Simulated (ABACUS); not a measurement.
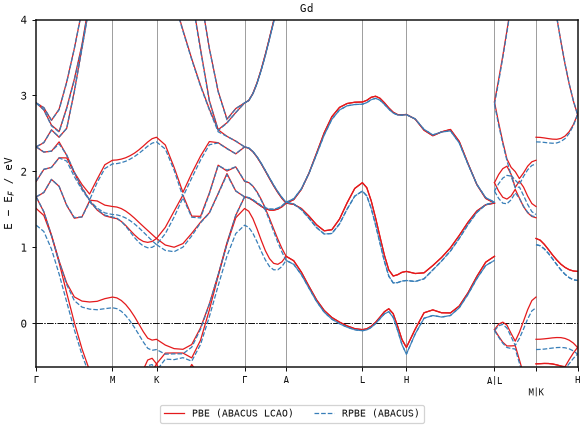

Band structures of hcp Gd, space group P6_3/mmc, 2 atoms in the cell (a = 3.636 Å, c = 5.783 Å (hexagonal axes)), by two methods on the same cell. Each is counted from its own Fermi level.

**What changes from one method to the other?**

Both give a metal. Levels within 1 eV of the Fermi level differ by 0.06 eV on average and by 0.15 eV at most (between Γ and M).

Settings. PBE (ABACUS LCAO): PseudoDojo NC SR 0.4.1 PBE standard, lanthanides 3+ (f in core), DZP LCAO (the cutoffs set its grid) basis, no spin polarisation, no spin-orbit coupling, Fermi-Dirac smearing of 0.05 eV (ABACUS). RPBE (ABACUS): PseudoDojo NC SR 0.4.1 PBE standard, lanthanides 3+ (f in core), no spin polarisation, no spin-orbit coupling, 707 eV cutoff, Fermi-Dirac smearing of 0.05 eV (ABACUS 3.10.1).

The two runs differ in basis as well. The density is read from an earlier self-consistent run, whose mesh may be coarse. The 4f electrons are frozen in the core as for a trivalent ion, so they carry no moment and show no levels. The run has no spin polarisation, though such a crystal can be magnetic. Spin-orbit coupling is left out, which matters for Gd. PBE (ABACUS LCAO): the atomic orbitals were generated for these runs and aren't a published set. PBE (ABACUS LCAO): the basis of atomic orbitals isn't converged, which shifts gaps and empty levels. RPBE (ABACUS): the potentials were made for another functional.

Of two timed runs behind this (inputs of 2 atoms), the shorter took 0.91 s of wall time and the longer 3 s, on 4 MPI ranks of Intel Xeon 6975P-C (Granite Rapids) or Intel Xeon Platinum 8488C (Sapphire Rapids). Launch command: `OMP_NUM_THREADS=1 mpirun -np 4 abacus > log`. The hosts were shared with other jobs.
